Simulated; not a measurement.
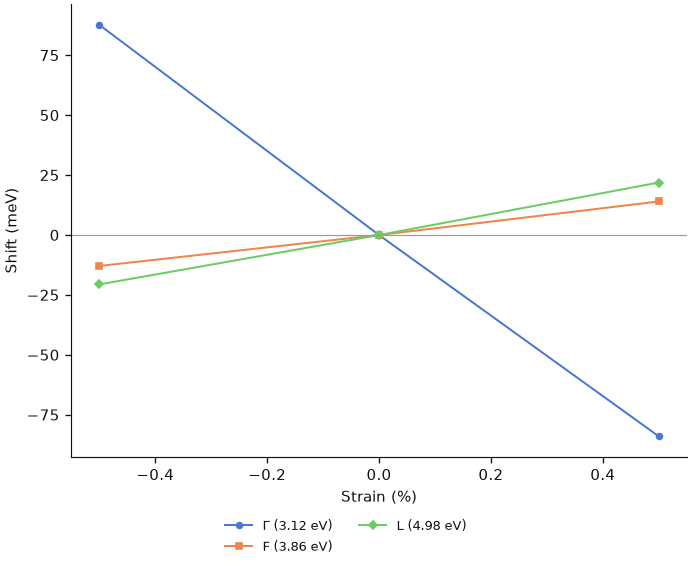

Shifts of the lowest conduction level at the points named, against the centre of the valence top at Γ (unstrained energies in the legend).

System: Mg2NCl, space group R-3m, 4 atoms in the primitive cell, in a cell relaxed beforehand; a = 3.293 Å, c = 17.814 Å (hexagonal axes). Here all lengths are changed by ±0.5 %, and the atoms are carried along without relaxing. r2SCAN, built-in PAW set, no spin polarisation, no spin-orbit coupling, 8×8×8 k mesh, 500 eV cutoff, fixed occupations.

How fast does each conduction level move?

For each 1 % of strain: −172 meV at Γ, +27 meV at F and +42 meV at L. Over dlnV = 3 % that gives deformation potentials of −5.7 eV at Γ, +0.9 eV at F and +1.4 eV at L, against the valence top.

The PAW data sets were made with another functional. LDA, GGA and most meta-GGA functionals understate gaps. The cell comes from a database of computed structures, and whether it is the stable form of this composition wasn't checked.

Timing: 3 timed runs behind this (inputs of 4 atoms) took 7.2 to 21 s of wall time each, on 2 threads of Arm Neoverse V1. Launch command: `dft run input.yaml --threads 2 --pin off --max-ram 6144MiB --backend cpu --events-out ev --progress --plain --runs-dir out`. The hosts were shared, and the program was a development build.
